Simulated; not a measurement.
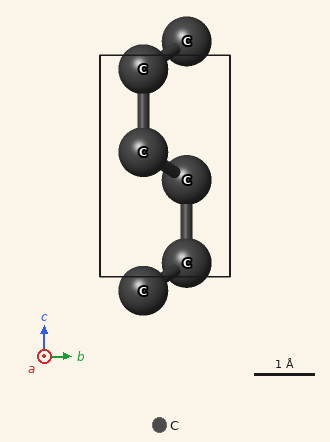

The starting structure (ball-and-stick view of the cell of the calculation, along the a axis). Near neighbours in the crystal (not all of them lie inside the picture): C has 4 C at 1.39 to 1.52 Å.

## Run report: C, geometry relaxation

C (P6₃/mmc, 4 atoms in the cell), computed with DFT LDA, scalar-relativistic, plane waves, PAW, PAW set soft_1, no spin polarisation.

The structure derives from an entry of the Crystallography Open Database.

Log:
```
Warning: [file] the record states the generating functional pbe (its physics header spells it `PBE`), which answers neither for hamiltonian.xc's functional nor for the lda family's — results may be inconsistent (PPs are generated against a specific XC)
Warning: output.stress: scf.convergence.dr2_threshold = 1e-7 eV (the SCF's general default) is looser than the 4e-10 eV advised for a printed stress (1e-10 eV for each atom of the cell: 4). What an SCF threshold leaves in a stress goes as its square root, and in the free energy as the threshold itself, and one threshold admits the most on a small cell: of the crystals measured, under no hybrid functional and no lock of the moments, on runs that ended without the residual-converged pass, on stresses that held no estimate of that error, the worst erred by over 100 MPa in a component at 1e-7 eV an atom and by under 5 at 1e-10. Every solve of this run answers to scf.convergence.dr2_threshold, and the tensor of one is reported: a single SCF on the reported geometry and on this run's grids (its basis.xc_grid and basis.ecutrho_ratio typed), with scf.convergence.dr2_threshold at 4e-10 eV or tighter, prints it and tightens no other solve. Else set scf.convergence.dr2_threshold to 4e-10 eV or tighter. The threshold is an SCF's pass mark: one that does not reach it within its budget of iterations ends unconverged, or closes short of it on a stop that the run arms, and scf.convergence.dr2_threshold's page says what that costs each kind of run
Engine: dft, aarch64-unknown-linux-gnu
Pseudopotentials: kind: paw
Pseudopotential: C, paw, valence charge 4, recommended cutoff 420 eV (normal), [file]
Functional definition: SPW92
  exchange = slater_x
  correlation = pw_c
Crystal: 4 atoms, lattice volume = 20.316 Å³
Basis set: ecut = 520 eV, 565 PW (Γ)
Bands: 12, of which v1, the nominal top of the filled ones, is band 8 counted from 1 (7 counted from 0)
Symmetry: 24 space group operations
Space group: P63/mmc (ITA 194), of the structure as read, at distance tolerance 2.7e-5 Å
k-points: 76 of 864
Non-local potential: C, projectors of the file, l = 0: 2, l = 1: 2, l = 2: 1
PAW form: soft (Blöchl's): semilocal exchange-correlation on the pseudo side does not see the compensation charge
PAW frozen core: C, regenerated for the run's functional, and the local potential with it (the file was generated under x = pbe(κ = 0.804, μ = 0.2195149727645171), c = pbe(β = 0.06672455060314922))
PAW one-centre angular grid: C, 110 points (default); XC on 64 Gauss nodes
Initial density: superposition of atomic densities (chi_scale 0.1, normalization cell)
Initial wavefunctions: pseudopotential atomic-orbital guess
Functional: x = slater, c = lda
SCF iter   1: F=—  HF=-972.504920 eV  |F-HF|=—  |Δ(HF+E_count)|=         —  Δρ=1.75e-1  dr2=4.37e0  ethr=3.10e-3  ⟨swp⟩=5.6  Hψ=5139  notcnv=0
preconditioner: auto → none  [insulator: Δε(μ)=3.760 eV  Ē_g=18.134 eV  σ=0.050 eV  W_gap=1.00  n_scr=2 (ndim 8)  ℏωp=33.0 eV  f_vac=0.000  D(μ)=0.00/eV (n_scr^D=0)  ε∞_Penn≈4.3]
SCF iter   2: F=—  HF=-970.742282 eV  |F-HF|=—  |Δ(HF+E_count)|=    1.76e0  Δρ=6.41e-2  dr2=5.27e-1  ethr=3.10e-3  ⟨swp⟩=2.7  Hψ=2496  notcnv=0
SCF iter   3: F=—  HF=-970.536494 eV  |F-HF|=—  |Δ(HF+E_count)|=   2.06e-1  Δρ=6.37e-3  dr2=2.40e-3  ethr=3.10e-3  ⟨swp⟩=2.2  Hψ=1791  notcnv=0
SCF iter   4: F=—  HF=-970.536839 eV  |F-HF|=—  |Δ(HF+E_count)|=   3.45e-4  Δρ=1.66e-4  dr2=1.41e-6  ethr=1.50e-5  ⟨swp⟩=2.0  Hψ=1472  notcnv=0
SCF iter   5: F=-970.536843 eV  HF=-970.536843 eV  |F-HF|=2.23e-8  |Δ(HF+E_count)|=   3.78e-6  Δρ=4.21e-5  dr2=7.22e-8  ethr=8.82e-9  ⟨swp⟩=10.9  Hψ=7229  notcnv=0
SCF 1 converged in 5 iterations: F = -970.536843 eV  dr2 = 7.22e-8
  Residual-converged pass: ⟨swp⟩=1.0  Hψ=1217  notcnv=0  max |occ|·‖R‖ = 7.1e-9 eV (tolerance 1.0e-8 eV)  dr2=7.22e-8  dr2_onsite=2.13e-8  max |Δocc| = 4.1e-304
  greatest PAW one-centre occupation: 0.663 electrons in one spin orbital (limit 2), on the C atom at site 3 (counted from 0), in its partial waves of l = 0
relax step   1: F+E_penalty+E_count = -970.53684281 eV  Δ(F+E_penalty+E_count) = +0.000e0 eV  max|allowed force component| = 1.777e0 eV/Å  Δτ_max = 0.0000 Å  (5 SCF iters, dr2 threshold 2.50e-6 eV, accepted)
Initial density: handed on by an earlier stage of this run
Initial wavefunctions: those handed on with the density
iter 1 solved again at ethr=1.40e-5 eV; its pass at ethr=3.10e-3 eV (dr2=2.23e-3 eV) is discarded
SCF iter   1: F=—  HF=-970.579844 eV  |F-HF|=—  |Δ(HF+E_count)|=         —  Δρ=4.66e-3  dr2=2.28e-3  ethr=1.40e-5  ⟨swp⟩=1.0  Hψ=4084  notcnv=0
preconditioner: auto → none  [insulator: Δε(μ)=2.713 eV  Ē_g=17.810 eV  σ=0.050 eV  W_gap=1.00  n_scr=2 (ndim 8)  ℏωp=33.0 eV  f_vac=0.000  D(μ)=0.00/eV (n_scr^D=0)  ε∞_Penn≈4.4]
SCF iter   2: F=—  HF=-970.578859 eV  |F-HF|=—  |Δ(HF+E_count)|=   9.85e-4  Δρ=1.76e-3  dr2=2.75e-4  ethr=1.40e-5  ⟨swp⟩=2.1  Hψ=1430  notcnv=0
SCF iter   3: F=—  HF=-970.578742 eV  |F-HF|=—  |Δ(HF+E_count)|=   1.17e-4  Δρ=1.67e-4  dr2=1.59e-6  ethr=1.72e-6  ⟨swp⟩=2.3  Hψ=1430  notcnv=0
SCF iter   4: F=-970.578742 eV  HF=-970.578742 eV  |F-HF|=5.89e-10  |Δ(HF+E_count)|=   2.66e-8  Δρ=7.32e-6  dr2=3.10e-9  ethr=9.94e-9  ⟨swp⟩=10.4  Hψ=6763  notcnv=0
SCF 2 converged in 4 iterations: F = -970.578742 eV  dr2 = 3.10e-9
  greatest PAW one-centre occupation: 0.662 electrons in one spin orbital (limit 2), on the C atom at site 3 (counted from 0), in its partial waves of l = 0
relax step   2: F+E_penalty+E_count = -970.57874240 eV  Δ(F+E_penalty+E_count) = -4.190e-2 eV  max|allowed force component| = 7.469e-1 eV/Å  Δτ_max = 0.0083 Å  (4 SCF iters, dr2 threshold 1.00e-4 eV, accepted)
SCF iter   1: F=—  HF=-970.588757 eV  |F-HF|=—  |Δ(HF+E_count)|=         —  Δρ=3.34e-3  dr2=1.17e-3  ethr=7.70e-5  ⟨swp⟩=3.0  Hψ=3207  notcnv=0
preconditioner: auto → none  [insulator: Δε(μ)=2.793 eV  Ē_g=17.802 eV  σ=0.050 eV  W_gap=1.00  n_scr=2 (ndim 8)  ℏωp=33.0 eV  f_vac=0.000  D(μ)=0.00/eV (n_scr^D=0)  ε∞_Penn≈4.4]
SCF iter   2: F=—  HF=-970.588260 eV  |F-HF|=—  |Δ(HF+E_count)|=   4.97e-4  Δρ=1.25e-3  dr2=1.38e-4  ethr=7.31e-6  ⟨swp⟩=1.6  Hψ=1750  notcnv=0
SCF iter   3: F=—  HF=-970.588202 eV  |F-HF|=—  |Δ(HF+E_count)|=   5.81e-5  Δρ=1.21e-4  dr2=8.13e-7  ethr=2.18e-7  ⟨swp⟩=9.7  Hψ=7725  notcnv=0
SCF iter   4: F=-970.588202 eV  HF=-970.588202 eV  |F-HF|=3.35e-10  |Δ(HF+E_count)|=  3.32e-10  Δρ=5.78e-6  dr2=2.01e-9  ethr=5.08e-9  ⟨swp⟩=7.9  Hψ=4735  notcnv=0
SCF 3 converged in 4 iterations: F = -970.588202 eV  dr2 = 2.01e-9
  greatest PAW one-centre occupation: 0.661 electrons in one spin orbital (limit 2), on the C atom at site 3 (counted from 0), in its partial waves of l = 0
relax step   3: F+E_penalty+E_count = -970.58820166 eV  Δ(F+E_penalty+E_count) = -9.459e-3 eV  max|allowed force component| = 3.088e-2 eV/Å  Δτ_max = 0.0061 Å  (4 SCF iters, dr2 threshold 3.49e-5 eV, accepted)
iter 1 solved again at ethr=1.26e-11 eV; its pass at ethr=3.10e-3 eV (dr2=2.01e-9 eV) is discarded
SCF iter   1: F=—  HF=-970.588202 eV  |F-HF|=—  |Δ(HF+E_count)|=         —  Δρ=5.78e-6  dr2=2.01e-9  ethr=1.26e-11  ⟨swp⟩=1.0  Hψ=3653  notcnv=0
preconditioner: auto → none  [insulator: Δε(μ)=2.792 eV  Ē_g=17.805 eV  σ=0.050 eV  W_gap=1.00  n_scr=2 (ndim 8)  ℏωp=33.0 eV  f_vac=0.000  D(μ)=0.00/eV (n_scr^D=0)  ε∞_Penn≈4.4]
SCF iter   2: F=-970.588202 eV  HF=-970.588202 eV  |F-HF|=1.46e-10  |Δ(HF+E_count)|=  2.88e-10  Δρ=2.82e-6  dr2=4.19e-10  ethr=1.26e-11  ⟨swp⟩=6.0  Hψ=3869  notcnv=0
SCF 4 converged in 2 iterations: F = -970.588202 eV  dr2 = 4.19e-10
relax step   4: F+E_penalty+E_count = -970.58820166 eV  Δ(F+E_penalty+E_count) = -1.005e-10 eV  max|allowed force component| = 3.088e-2 eV/Å  Δτ_max = 0.0000 Å  (2 SCF iters, accepted)
SCF iter   1: F=—  HF=-970.588219 eV  |F-HF|=—  |Δ(HF+E_count)|=         —  Δρ=1.45e-4  dr2=2.16e-6  ethr=1.38e-7  ⟨swp⟩=2.1  Hψ=2689  notcnv=0
preconditioner: auto → none  [insulator: Δε(μ)=2.796 eV  Ē_g=17.805 eV  σ=0.050 eV  W_gap=1.00  n_scr=2 (ndim 8)  ℏωp=33.0 eV  f_vac=0.000  D(μ)=0.00/eV (n_scr^D=0)  ε∞_Penn≈4.4]
SCF iter   2: F=—  HF=-970.588219 eV  |F-HF|=—  |Δ(HF+E_count)|=   9.12e-7  Δρ=5.48e-5  dr2=2.60e-7  ethr=1.35e-8  ⟨swp⟩=1.5  Hψ=1730  notcnv=0
SCF iter   3: F=-970.588218 eV  HF=-970.588218 eV  |F-HF|=1.22e-11  |Δ(HF+E_count)|=   1.07e-7  Δρ=5.27e-6  dr2=1.55e-9  ethr=6.25e-10  ⟨swp⟩=8.7  Hψ=5596  notcnv=0
SCF 5 converged in 3 iterations: F = -970.588218 eV  dr2 = 1.55e-9
relax step   5: F+E_penalty+E_count = -970.58821840 eV  Δ(F+E_penalty+E_count) = -1.674e-5 eV  max|allowed force component| = 5.011e-4 eV/Å  Δτ_max = 0.0003 Å  (3 SCF iters, accepted)
```

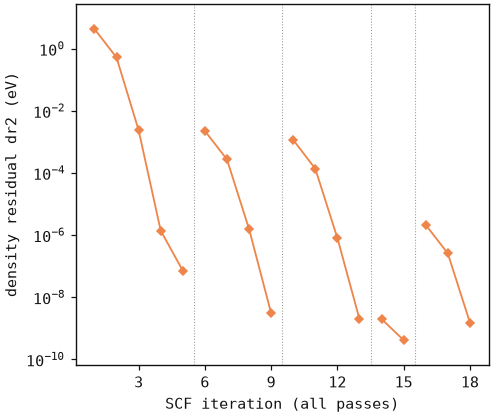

Convergence of the self-consistent field: density residual dr2 against the SCF iteration. The dotted lines part the SCF passes of the relaxation: geometry steps, rejected trials and re-solves on a re-selected basis. The 5 passes take 2 to 5 iterations each, 18 in all.

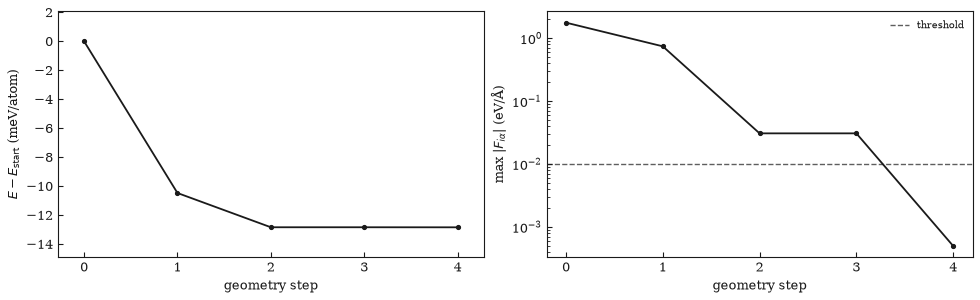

Progress of the relaxation, step by step (the first geometry is step 0 here and step 1 in the log). After 4 geometry steps the energy has fallen by 12.8 meV per atom. The largest force component goes from 1.8 to 0.0005 eV/Å. The largest moves, 0.015 Å, are those of C1, C2, C3 and C4. The cell doesn't change. Distances before and after: C1–C3 1.389 → 1.418 Å, C1–C4 1.525 → 1.516 Å. The space group stays P6_3/mmc (No. 194). (Atoms are counted from 1 in the order of the input.)

```
SCF converged after 3 iterations
Free energy (F): -970.588218 eV
Harris-Foulkes:  -970.588218 eV  (|F-HF|=1.22e-11)
Internal energy: -970.588218 eV  (E = F + TS)
E sigma→0 (E₀):  -970.588218 eV
Fermi energy:    16.962688 eV
--- Per-component energies (eV) ---
  E_band       = 89.937384
  E_kinetic    = 376.460564
  E_local      = -213.965511  (includes V_loc(G=0)·N_el)
  E_nonlocal   = 98.503097
  E_hartree    = 52.403745
  E_xc         = -193.544006
  E_vxc        = -239.895062  (∫ρ·V_xc dr)
  E_paw        = -371.630554  (= ΣΔE_a)
  E_vpaw       = -35.973171  (= ΣTr[D̂ρ^β])
  E_aug_tail   = 0.000002  (compensation charges beyond the density's cutoff)
  E_ewald      = -719.066884
  E_core_change = 0.251330  (= ΣΔE_core)
  E_smearing   = -0.000000  (= −TS)
  E_closure    = 0.000000  (closes the sum)
  Σ components = -970.588218   (vs F -970.588218, Δ=0.00e0)
--- Forces (eV/Å), atoms counted from 1 ---
  atom   1  C      0.00000000    -0.00000000    -0.00050107
  atom   2  C      0.00000000     0.00000000    -0.00050107
  atom   3  C      0.00000000    -0.00000000     0.00050107
  atom   4  C     -0.00000000     0.00000000     0.00050107
  max |Σ_I F_I| component: 5.55e-17 eV/Å
--- Stress (GPa, compression-positive) ---
      -14.755995      -0.000000      -0.000000
       -0.000000     -14.755995      -0.000000
       -0.000000      -0.000000     195.355485
  P = ⅓ Tr σ = 55.2812 GPa (552.812 kbar)
--- Band table (eV; the first three rows and the last of 76) ---
  k-point 0: bands = ["-7.7569", "0.5238", "0.5904", "10.7317", "10.7317", "15.0888", "15.5651", "15.5651", "19.2571", "19.2571", "21.8337", "23.9134"]
  k-point 1: bands = ["-7.5198", "-1.9261", "3.3970", "10.9450", "10.9450", "14.4285", "14.9667", "14.9667", "19.8021", "19.8021", "21.8447", "23.4020"]
  k-point 2: bands = ["-6.8101", "-3.9993", "6.4942", "11.5686", "11.5686", "12.4882", "13.7636", "13.7636", "20.9634", "20.9634", "21.9020", "22.5767"]
  k-point 75: bands = ["0.7065", "0.7065", "1.9504", "1.9504", "4.9699", "4.9699", "11.8899", "11.8899", "25.3361", "25.3361", "26.5437", "26.5437"]
--- Relaxed structure (5 steps of the walk, 5 accepted, 0 SCFs on fresh bases) ---
  F+E_penalty+E_count = -970.58821840 eV   max|allowed force component| = 5.011e-4 eV/Å
  atoms:
    - { symbol: C, position: [0.3333333333333333, 0.6666666666666666, 0.05885548257467607] }
    - { symbol: C, position: [0.6666666666666667, 0.33333333333333326, 0.5588554825746761] }
    - { symbol: C, position: [0.3333333333333333, 0.6666666666666666, 0.44114451742532396] }
    - { symbol: C, position: [0.6666666666666667, 0.33333333333333326, 0.9411445174253239] }
```

Trajectory as extended XYZ (Å, eV, eV/Å), 5 frames, from step=1 to step=5:
```
4
Lattice="2.5146 0.0000 0.0000 -1.2573 2.1777 0.0000 0.0000 0.0000 3.7098" Properties=species:S:1:pos:R:3:forces:R:3 step=1 energy=-970.53684
C     0.0000    1.4518    0.2331    0.0000   0.0000  -1.7775
C     1.2573    0.7259    2.0880    0.0000   0.0000  -1.7775
C     0.0000    1.4518    1.6219    0.0000   0.0000   1.7775
C     1.2573    0.7259    3.4768    0.0000   0.0000   1.7775
4
Lattice="2.5146 0.0000 0.0000 -1.2573 2.1777 0.0000 0.0000 0.0000 3.7098" Properties=species:S:1:pos:R:3:forces:R:3 step=2 energy=-970.57874
C     0.0000    1.4518    0.2247    0.0000   0.0000  -0.7469
C     1.2573    0.7259    2.0797    0.0000   0.0000  -0.7469
C     0.0000    1.4518    1.6302    0.0000   0.0000   0.7469
C     1.2573    0.7259    3.4851    0.0000   0.0000   0.7469
4
Lattice="2.5146 0.0000 0.0000 -1.2573 2.1777 0.0000 0.0000 0.0000 3.7098" Properties=species:S:1:pos:R:3:forces:R:3 step=3 energy=-970.58820
C     0.0000    1.4518    0.2186    0.0000   0.0000  -0.0309
C     1.2573    0.7259    2.0735    0.0000   0.0000  -0.0309
C     0.0000    1.4518    1.6363    0.0000   0.0000   0.0309
C     1.2573    0.7259    3.4912    0.0000   0.0000   0.0309
4
Lattice="2.5146 0.0000 0.0000 -1.2573 2.1777 0.0000 0.0000 0.0000 3.7098" Properties=species:S:1:pos:R:3:forces:R:3 step=4 energy=-970.58820
C     0.0000    1.4518    0.2186    0.0000   0.0000  -0.0309
C     1.2573    0.7259    2.0735    0.0000   0.0000  -0.0309
C     0.0000    1.4518    1.6363    0.0000   0.0000   0.0309
C     1.2573    0.7259    3.4912    0.0000   0.0000   0.0309
4
Lattice="2.5146 0.0000 0.0000 -1.2573 2.1777 0.0000 0.0000 0.0000 3.7098" Properties=species:S:1:pos:R:3:forces:R:3 step=5 energy=-970.58822
C     0.0000    1.4518    0.2183    0.0000   0.0000  -0.0005
C     1.2573    0.7259    2.0733    0.0000   0.0000  -0.0005
C     0.0000    1.4518    1.6366    0.0000   0.0000   0.0005
C     1.2573    0.7259    3.4915    0.0000   0.0000   0.0005
```

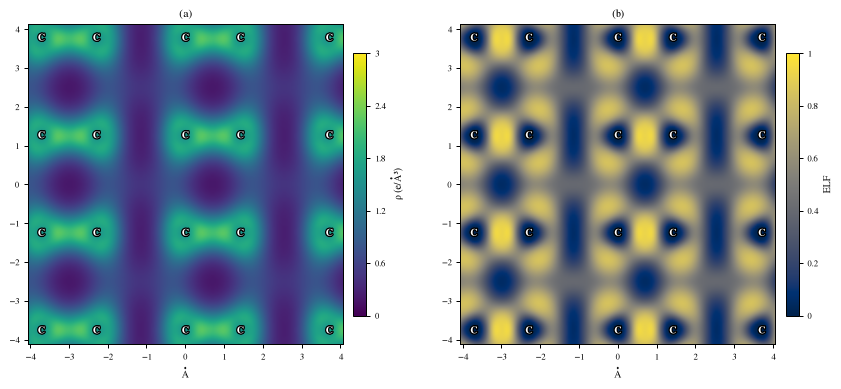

(a) valence pseudo-density; (b) ELF on the (11̄0) plane of the conventional cell. Atoms in the plane: C. C–C (1.42 Å): ρ is about 2.1 e/Å³ halfway; the ELF peaks at about 0.95 between the atoms (a covalent bond). Away from the nuclei the density in this plane falls to 0.19 e/Å³ at its lowest. The fields are those of the smooth PAW valence density.

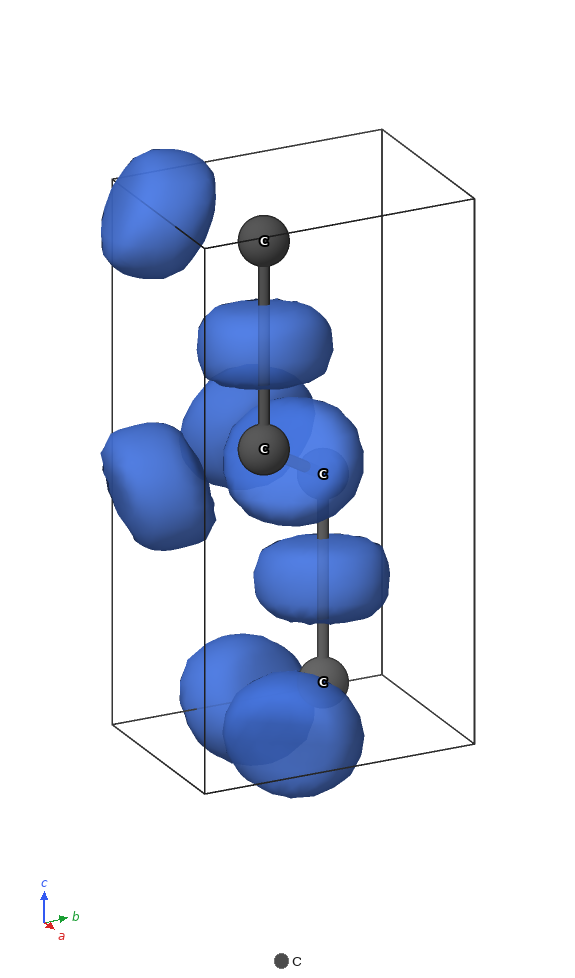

Isosurface of the ELF at 0.75 (blue), seen slightly off an axis. Core shells and regions of very low density are left out. Sticks mark near contacts. The outline is the cell set on symmetry axes. The ELF exceeds this value in eight regions between bonded C–C atoms (shared pairs), counted in one cell of 4 atoms. C–C (1.52 Å): the ELF peaks at about 0.95 between the atoms (a covalent bond).

The run was set up as follows.

Input:
```yaml
crystal:
  lattice:
    - [2.5146395589, 0.0, 0.0]
    - [-1.2573197795, 2.1777417394, 0.0]
    - [0.0, 0.0, 3.7098477412]
  atoms:
    - { symbol: C, position: [0.3333333333, 0.6666666667, 0.0628256308] }
    - { symbol: C, position: [0.6666666667, 0.3333333333, 0.5628256308] }
    - { symbol: C, position: [0.3333333333, 0.6666666667, 0.4371743692] }
    - { symbol: C, position: [0.6666666667, 0.3333333333, 0.9371743692] }
basis:
  ecutwfc: 520.0
kpoints:
  mp_grid: { grid: [12, 12, 6] }
hamiltonian:
  xc: lda
  pseudopotentials: { kind: paw, paw: { folder: soft_1 } }
scf:
  occupations: { method: gaussian, width: 0.05 }
output:
  forces: true
  stress: true
  eigenvalues: true
  write_density: true
  write_potential: true
  elf: true
  volumetric_format: npy
relax:
  adjacent_minimum: "off"
  f_tol: 0.01
  max_steps: 30
```

Run as:
```bash
dft run input.yaml --threads 1 --pin off --max-ram 2048MiB --backend cpu --events-out ev --progress --plain --runs-dir out
```

Key numbers:

- outcome: converged
- space group (tolerance 0.01 Å): P6₃/mmc (194)
- electrons treated: 16
- free energy: −970.5882 eV
- Fermi energy: 16.963 eV
- gap on the k-point mesh: 2.80 eV
- pressure: 55.28 GPa
- final volume: 20.32 Å³
- largest force (length of the vector) at the end: 0.001 eV/Å
- final cell: a = 2.515 Å, b = 2.515 Å, c = 3.710 Å, α = 90.00°, β = 90.00°, γ = 120.00°
- hardware: 1 thread of Arm Neoverse N1, 98 GiB of memory available, shared host
- wall time: 13 s
- peak memory: 0.28 GiB

Remarks:

The program warns: the PAW datasets were made with another functional; the SCF threshold is looser than advised for the printed stress.
